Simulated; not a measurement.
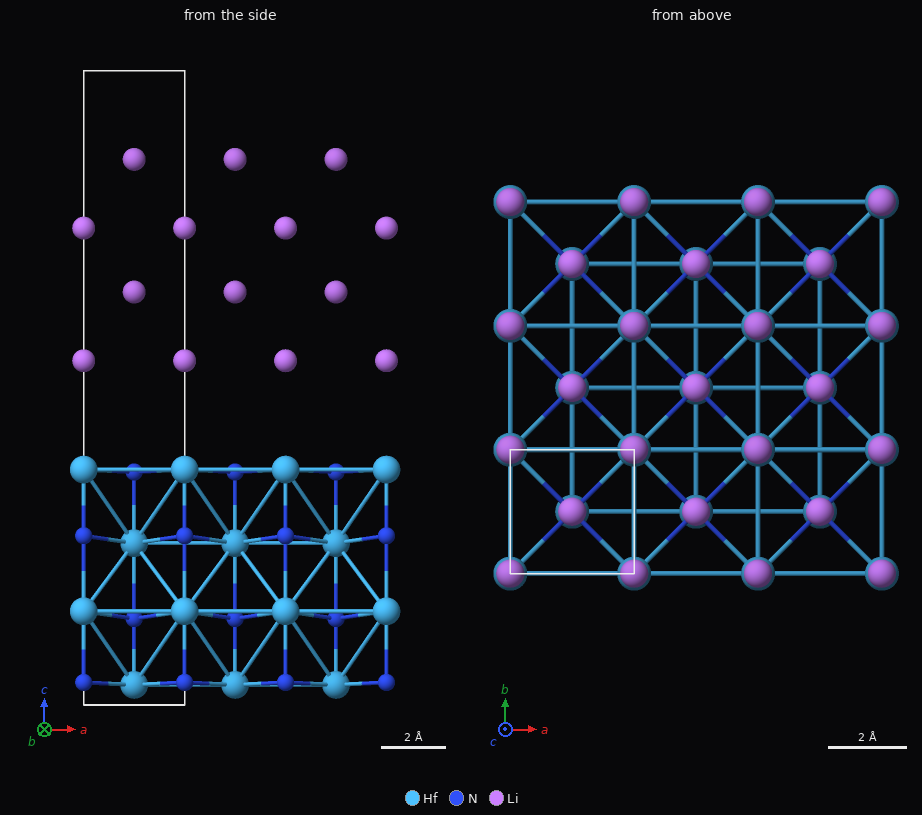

A ball-and-stick picture of a periodic stack of two materials, seen from the side and from above; the box is the simulation cell in a reduced setting, and 3×3 cells are drawn in the plane (a layer on the cell's face shows at both ends).

> Which crystals and which planes make up the interface?

HfN (1 0 0) (Fm-3m, 8 atoms) and Li (1 0 0) (Fm-3m, 4 atoms).

> Give the in-plane cell and the period of the stack.

The in-plane vectors are 3.20 and 3.20 Å long, those of HfN, to which Li is strained; the stack repeats after 20.1 Å.

The atoms and the stacking vector were relaxed with DFT r2SCAN, scalar-relativistic, plane waves, PAW, the in-plane cell held. The two parents, named as they started, are listed structures, not always the stable forms, and thin layers can change their stacking on relaxation.

Cost: the r2SCAN cell relaxation behind this (12 atoms in its input) took 4.9 min of wall time on 4 threads of Arm Neoverse V1, with a peak memory of 1.5 GiB. The host was shared, and the program was a development build.
